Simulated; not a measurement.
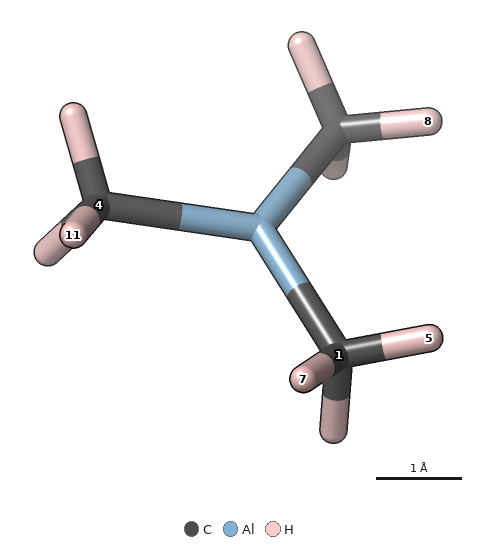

The starting structure (stick view, seen at a tilt; atoms are numbered from 1 in the order of the input). Sticks mark near contacts.

## C₃H₉Al: molecular dynamics (part 1 of 3)

System: C₃H₉Al.
Method: RKS PBE-d4/6-31G*.

The geometry comes from this level: PBE0-D4/def2-TZVP. Figures and captions count atoms from 1; the log counts them from 0 in places.

Input file
```yaml
crystal:
  periodic: [false, false, false]
  atoms:
    - {symbol: C, position_ang: [-0.494490, 1.701559, -0.824675]}
    - {symbol: Al, position_ang: [0.041463, -0.007262, -0.031427]}
    - {symbol: C, position_ang: [1.223870, -0.029421, 1.529984]}
    - {symbol: C, position_ang: [-0.684627, -1.684944, -0.734716]}
    - {symbol: H, position_ang: [0.273404, 2.473490, -0.720219]}
    - {symbol: H, position_ang: [-1.390178, 2.083751, -0.319277]}
    - {symbol: H, position_ang: [-0.748790, 1.614263, -1.884805]}
    - {symbol: H, position_ang: [1.930268, 0.805750, 1.534370]}
    - {symbol: H, position_ang: [1.793685, -0.958912, 1.616277]}
    - {symbol: H, position_ang: [0.631301, 0.060371, 2.448976]}
    - {symbol: H, position_ang: [-0.920369, -1.628757, -1.801257]}
    - {symbol: H, position_ang: [-1.622237, -1.930915, -0.220739]}
    - {symbol: H, position_ang: [-0.012801, -2.533670, -0.577693]}
basis:
  gaussian: {orbitals: "6-31G*"}
hamiltonian: {xc: {name: PBE}, dispersion: d4}
md: {timestep: 1 fs, n_steps: 30, ensemble: nvt_nose_hoover, temperature: 700, initial_velocities: maxwell_boltzmann, seed: 331}
```

Run on 4 threads of Arm Neoverse V2, 23 GiB of memory available, shared host.

Launch command:
```bash
dft run in.yaml --threads 4 --pin off --events-out ev --progress --plain --max-ram 10444MiB
```

The program's output
```
Functional definition: PBE
  name "PBE"
  cite "Perdew, Burke & Ernzerhof, Phys. Rev. Lett. 77, 3865 (1996) doi:10.1103/PhysRevLett.77.3865"
  parent pbe
  parameter kappa = 0.804
  parameter beta = 0.06672455060314922
  exchange = pbe_x(kappa = kappa, mu = beta*pi^2/3)
  correlation = pbe_c(beta = beta)
1109 factors; their error is unknown
mean field evaluation 1: about -9827.6327 eV, gradient 8.8e1 eV
mean field evaluation 2: about -9808.5624 eV, gradient 1.1e2 eV
mean field evaluation 4: about -9846.0915 eV, gradient 9.2e-1 eV
mean field evaluation 8: about -9846.0381 eV, gradient 2.3e-1 eV
mean field evaluation 16: about -9846.0382 eV, gradient 3.0e-5 eV
mean field -9846.03817164 eV, -361.8352289233 hartree, gradient 3.0e-5 eV, S^2 0.000000; 0 other end points of the search recorded, 0 dependent functions left out
the calculation of the forces begins
reference -9846.03820849 eV, -361.8352302777 hartree; 20, 20 occupied and 62, 62 virtual orbitals, 1109 factors
md step     0: t =     0.00 fs  T =   700.0 K  F+E_penalty+E_count = -9846.23959711 eV  E_kin = 0.995302 eV  conserved = -9845.24429512 eV  (24 SCF iters)
these checks for a lower state are left out or cut short: starts, cluster_reference, orbital_swaps, neighbouring_geometries, increment
1109 factors; their error is unknown
mean field -9845.87976725 eV, -361.8294076693 hartree, gradient 2.2e-5 eV, S^2 0.000000; 0 other end points of the search recorded, 0 dependent functions left out
the calculation of the forces begins
reference -9845.87980406 eV, -361.8294090222 hartree; 20, 20 occupied and 62, 62 virtual orbitals, 1109 factors
md step     1: t =     1.00 fs  T =   597.5 K  F+E_penalty+E_count = -9846.08172885 eV  E_kin = 0.849623 eV  conserved = -9845.23210894 eV  (26 SCF iters, 3 dispersion substeps)
[... from here on the SCF iterations and repeated set-up lines of each step are left out, up to the last step ...]
md step     2: t =     2.00 fs  T =   408.9 K  F+E_penalty+E_count = -9845.78972204 eV  E_kin = 0.581440 eV  conserved = -9845.20830871 eV  (26 SCF iters, 3 dispersion substeps)
md step     3: t =     3.00 fs  T =   334.1 K  F+E_penalty+E_count = -9845.68820752 eV  E_kin = 0.474979 eV  conserved = -9845.21331490 eV  (28 SCF iters, 3 dispersion substeps)
md step     4: t =     4.00 fs  T =   355.7 K  F+E_penalty+E_count = -9845.73042263 eV  E_kin = 0.505794 eV  conserved = -9845.22482210 eV  (27 SCF iters, 3 dispersion substeps)
md step     5: t =     5.00 fs  T =   363.1 K  F+E_penalty+E_count = -9845.74024034 eV  E_kin = 0.516331 eV  conserved = -9845.22426348 eV  (27 SCF iters, 3 dispersion substeps)
md step     6: t =     6.00 fs  T =   331.0 K  F+E_penalty+E_count = -9845.69383519 eV  E_kin = 0.470650 eV  conserved = -9845.22374258 eV  (27 SCF iters, 3 dispersion substeps)
md step     7: t =     7.00 fs  T =   264.9 K  F+E_penalty+E_count = -9845.59881425 eV  E_kin = 0.376711 eV  conserved = -9845.22287980 eV  (27 SCF iters, 3 dispersion substeps)
md step     8: t =     8.00 fs  T =   196.7 K  F+E_penalty+E_count = -9845.49168114 eV  E_kin = 0.279639 eV  conserved = -9845.21302893 eV  (27 SCF iters, 3 dispersion substeps)
md step     9: t =     9.00 fs  T =   222.5 K  F+E_penalty+E_count = -9845.52309700 eV  E_kin = 0.316420 eV  conserved = -9845.20789859 eV  (27 SCF iters, 3 dispersion substeps)
md step    10: t =    10.00 fs  T =   370.8 K  F+E_penalty+E_count = -9845.75122012 eV  E_kin = 0.527258 eV  conserved = -9845.22557438 eV  (27 SCF iters, 3 dispersion substeps)
md step    11: t =    11.00 fs  T =   483.9 K  F+E_penalty+E_count = -9845.92760468 eV  E_kin = 0.688058 eV  conserved = -9845.24177654 eV  (26 SCF iters, 3 dispersion substeps)
md step    12: t =    12.00 fs  T =   420.6 K  F+E_penalty+E_count = -9845.82677967 eV  E_kin = 0.597998 eV  conserved = -9845.23170771 eV  (27 SCF iters, 3 dispersion substeps)
md step    13: t =    13.00 fs  T =   277.9 K  F+E_penalty+E_count = -9845.60110802 eV  E_kin = 0.395176 eV  conserved = -9845.20943646 eV  (27 SCF iters, 3 dispersion substeps)
md step    14: t =    14.00 fs  T =   237.2 K  F+E_penalty+E_count = -9845.54876027 eV  E_kin = 0.337236 eV  conserved = -9845.21549824 eV  (27 SCF iters, 3 dispersion substeps)
md step    15: t =    15.00 fs  T =   273.5 K  F+E_penalty+E_count = -9845.60935947 eV  E_kin = 0.388940 eV  conserved = -9845.22490910 eV  (28 SCF iters, 3 dispersion substeps)
md step    16: t =    16.00 fs  T =   293.7 K  F+E_penalty+E_count = -9845.63480090 eV  E_kin = 0.417664 eV  conserved = -9845.22224916 eV  (28 SCF iters, 3 dispersion substeps)
md step    17: t =    17.00 fs  T =   293.1 K  F+E_penalty+E_count = -9845.63255094 eV  E_kin = 0.416723 eV  conserved = -9845.22163313 eV  (26 SCF iters, 3 dispersion substeps)
md step    18: t =    18.00 fs  T =   276.7 K  F+E_penalty+E_count = -9845.61028959 eV  E_kin = 0.393427 eV  conserved = -9845.22338900 eV  (27 SCF iters, 3 dispersion substeps)
md step    19: t =    19.00 fs  T =   250.2 K  F+E_penalty+E_count = -9845.56493161 eV  E_kin = 0.355709 eV  conserved = -9845.21646227 eV  (27 SCF iters, 3 dispersion substeps)
md step    20: t =    20.00 fs  T =   288.0 K  F+E_penalty+E_count = -9845.61035983 eV  E_kin = 0.409538 eV  conserved = -9845.20884120 eV  (27 SCF iters, 3 dispersion substeps)
md step    21: t =    21.00 fs  T =   439.6 K  F+E_penalty+E_count = -9845.83952995 eV  E_kin = 0.625073 eV  conserved = -9845.22359278 eV  (27 SCF iters, 3 dispersion substeps)
md step    22: t =    22.00 fs  T =   573.7 K  F+E_penalty+E_count = -9846.04583255 eV  E_kin = 0.815697 eV  conserved = -9845.24088048 eV  (26 SCF iters, 3 dispersion substeps)
md step    23: t =    23.00 fs  T =   544.4 K  F+E_penalty+E_count = -9845.99317900 eV  E_kin = 0.774111 eV  conserved = -9845.23162369 eV  (26 SCF iters, 3 dispersion substeps)
md step    24: t =    24.00 fs  T =   436.5 K  F+E_penalty+E_count = -9845.81727043 eV  E_kin = 0.620625 eV  conserved = -9845.21082413 eV  (27 SCF iters, 3 dispersion substeps)
md step    25: t =    25.00 fs  T =   415.7 K  F+E_penalty+E_count = -9845.79320254 eV  E_kin = 0.591137 eV  conserved = -9845.21770266 eV  (27 SCF iters, 3 dispersion substeps)
md step    26: t =    26.00 fs  T =   449.5 K  F+E_penalty+E_count = -9845.84804911 eV  E_kin = 0.639117 eV  conserved = -9845.22610179 eV  (27 SCF iters, 3 dispersion substeps)
md step    27: t =    27.00 fs  T =   452.4 K  F+E_penalty+E_count = -9845.84682792 eV  E_kin = 0.643188 eV  conserved = -9845.22245760 eV  (27 SCF iters, 3 dispersion substeps)
md step    28: t =    28.00 fs  T =   429.8 K  F+E_penalty+E_count = -9845.81200427 eV  E_kin = 0.611087 eV  conserved = -9845.22139522 eV  (28 SCF iters, 3 dispersion substeps)
md step    29: t =    29.00 fs  T =   389.8 K  F+E_penalty+E_count = -9845.75611874 eV  E_kin = 0.554293 eV  conserved = -9845.22389393 eV  (28 SCF iters, 3 dispersion substeps)
these checks for a lower state are left out or cut short: starts, cluster_reference, orbital_swaps, neighbouring_geometries, increment
1109 factors; their error is unknown
mean field -9845.46230249 eV, -361.8140661224 hartree, gradient 6.9e-6 eV, S^2 0.000000; 0 other end points of the search recorded, 0 dependent functions left out
the calculation of the forces begins
reference -9845.46233939 eV, -361.8140674785 hartree; 20, 20 occupied and 62, 62 virtual orbitals, 1109 factors
1109 factors; their error is unknown
mean field evaluation 256: about -9845.4622 eV, gradient 2.5e-1 eV
mean field -9845.46230249 eV, -361.8140661224 hartree, gradient 8.4e-6 eV, S^2 0.000000; 1 other end points of the search recorded, 0 dependent functions left out
the calculation of the forces begins
reference -9845.46233939 eV, -361.8140674785 hartree; 20, 20 occupied and 62, 62 virtual orbitals, 1109 factors
md step    30: t =    30.00 fs  T =   328.2 K  F+E_penalty+E_count = -9845.66180226 eV  E_kin = 0.466657 eV  conserved = -9845.21865597 eV  (26 SCF iters, 3 dispersion substeps)
```

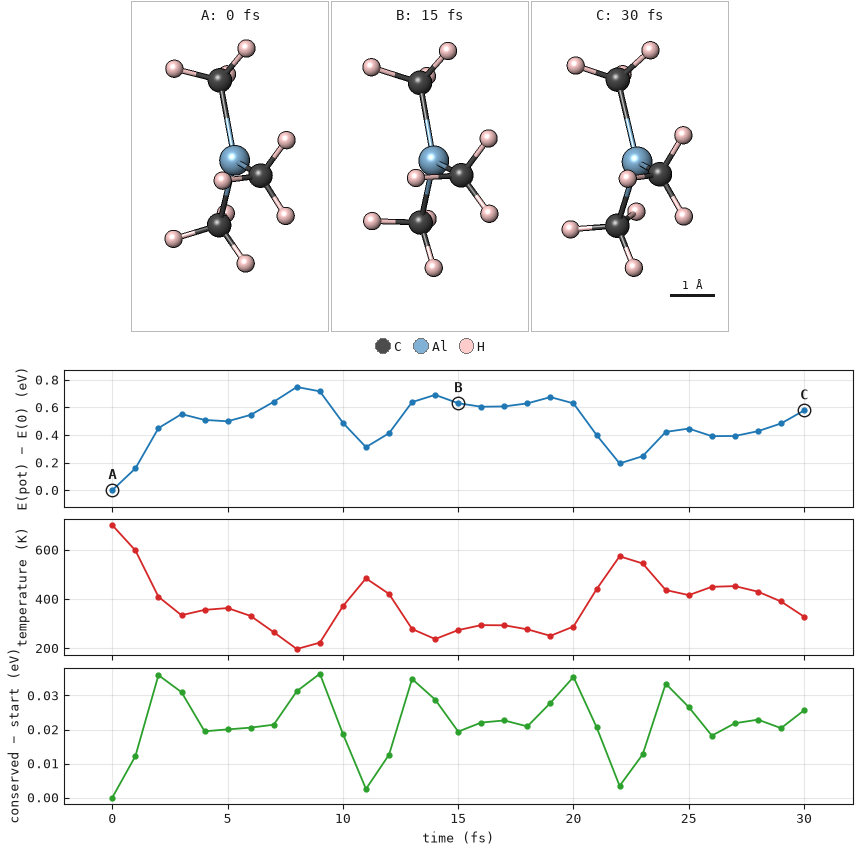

Frames of the molecular dynamics (ball-and-stick, seen at an oblique angle) above the curves, on which the letters mark them. The trajectory kept here has 31 frames over 30 fs. The temperature starts at 700 K, ranges from 197 to 700 K and averages 383 K over the second half. The potential energy ends 0.578 eV above its first value. The conserved quantity stays within 0.036 eV. After an unweighted best fit of the last frame on the first, the root-mean-square displacement is 0.18 Å, and H6 has moved furthest (0.38 Å).

```
Total energy: -9845.66183916 eV, -361.8213989598 hartree
Atom 0 at    -0.505959     1.769514    -0.802415 Å, force     2.649420     1.073235     0.287378 eV/Å
Atom 1 at     0.047745    -0.029315    -0.092328 Å, force    -0.284354     1.070884     1.375857 eV/Å
Atom 2 at     1.193220    -0.022943     1.580054 Å, force     1.703645    -0.244553    -2.748029 eV/Å
Atom 3 at    -0.680438    -1.722219    -0.698045 Å, force     0.387511    -0.202608    -0.966673 eV/Å
Atom 4 at     0.506170     2.494881    -0.855092 Å, force    -2.304581    -1.762113    -0.387628 eV/Å
Atom 5 at    -1.122380     2.365986    -0.108718 Å, force    -0.281890    -0.271204     0.095464 eV/Å
Atom 6 at    -1.021292     1.668998    -1.766476 Å, force     0.126081     0.450220    -0.250047 eV/Å
Atom 7 at     1.869120     0.862780     1.613882 Å, force    -0.061537    -0.289065    -0.143109 eV/Å
Atom 8 at     1.835526    -0.949715     1.530598 Å, force    -0.303627     0.585930     0.341245 eV/Å
Atom 9 at     0.673424     0.000755     2.483140 Å, force    -1.345629    -0.223808     1.948393 eV/Å
Atom 10 at    -0.968589    -1.657799    -1.779515 Å, force     0.669945    -0.403282     0.251023 eV/Å
Atom 11 at    -1.581066    -2.116369    -0.270570 Å, force    -1.163002     0.153349     0.906894 eV/Å
Atom 12 at     0.027192    -2.536600    -0.440278 Å, force     0.208018     0.063016    -0.710768 eV/Å
Dipole moment:     0.000443    -0.069963    -0.084436 e Å
```

Trajectory as extended XYZ (Å, eV, eV/Å), 31 frames, from step=0 to step=30
```
13
Properties=species:S:1:pos:R:3:forces:R:3 step=0 time_fs=0.0 energy=-9846.23960 temperature=700.0
C    -0.4945    1.7016   -0.8247    0.0422  -0.1106   0.0451
Al    0.0415   -0.0073   -0.0314    0.0270  -0.0033  -0.0222
C     1.2239   -0.0294    1.5300   -0.0685   0.0003  -0.1065
C    -0.6846   -1.6849   -0.7347    0.0545   0.1076   0.0390
H     0.2734    2.4735   -0.7202    0.2367   0.2581   0.0244
H    -1.3902    2.0838   -0.3193   -0.2857   0.1387   0.1486
H    -0.7488    1.6143   -1.8848   -0.0839  -0.0116  -0.3412
H     1.9303    0.8057    1.5344    0.2336   0.2614   0.0152
H     1.7937   -0.9589    1.6163    0.1910  -0.2924   0.0409
H     0.6313    0.0604    2.4490   -0.1715   0.0278   0.3046
H    -0.9204   -1.6288   -1.8013   -0.0799   0.0020  -0.3422
H    -1.6222   -1.9309   -0.2207   -0.3007  -0.0958   0.1524
H    -0.0128   -2.5337   -0.5777    0.2050  -0.2821   0.0420
13
Properties=species:S:1:pos:R:3:forces:R:3 step=1 time_fs=1.0 energy=-9846.08173 temperature=597.5
C    -0.4822    1.6996   -0.8264   -2.2084  -1.6835  -0.0617
Al    0.0405   -0.0040   -0.0299   -0.0216  -0.0874  -0.0984
C     1.2227   -0.0307    1.5225   -0.9735   0.4060   1.0475
C    -0.6762   -1.6814   -0.7387   -1.0845  -0.4363   0.8683
H     0.2211    2.4430   -0.7008    2.0404   2.0296   0.1059
H    -1.3779    2.0709   -0.2801   -0.0275  -0.1037  -0.1088
H    -0.7816    1.6015   -1.8814    0.0569   0.1193  -0.0849
H     1.9186    0.8139    1.5318    0.2526   0.2082   0.0316
H     1.7848   -0.9581    1.5938    0.3060  -0.4508   0.1791
H     0.5946    0.0736    2.4803    0.6732  -0.1907  -0.9151
H    -0.9544   -1.6410   -1.7913    0.0728  -0.0380  -0.5211
H    -1.6493   -1.9605   -0.2132    0.6969   0.3495  -0.2818
H    -0.0301   -2.5491   -0.5474    0.2166  -0.1220  -0.1606
13
Properties=species:S:1:pos:R:3:forces:R:3 step=2 time_fs=2.0 energy=-9845.78972 temperature=408.9
C    -0.4716    1.6962   -0.8281   -3.7789  -2.7818  -0.2107
Al    0.0395   -0.0007   -0.0284   -0.0511  -0.1726  -0.1722
C     1.2208   -0.0316    1.5158   -1.3762   0.6785   1.7113
C    -0.6686   -1.6783   -0.7420   -1.7984  -0.9547   1.2685
H     0.1883    2.4320   -0.6803    3.1748   3.2648   0.1875
H    -1.3659    2.0571   -0.2420    0.1829  -0.2984  -0.3537
H    -0.8139    1.5898   -1.8787    0.2261   0.2617   0.1976
H     1.9094    0.8241    1.5295    0.1995   0.0632   0.0421
H     1.7788   -0.9615    1.5730    0.3210  -0.4369   0.2842
H     0.5644    0.0850    2.5028    1.1823  -0.3545  -1.6053
H    -0.9878   -1.6536   -1.7863    0.2604  -0.0783  -0.4781
H    -1.6697   -1.9867   -0.2084    1.2915   0.6911  -0.5024
H    -0.0453   -2.5657   -0.5186    0.1659   0.1178  -0.3687
```
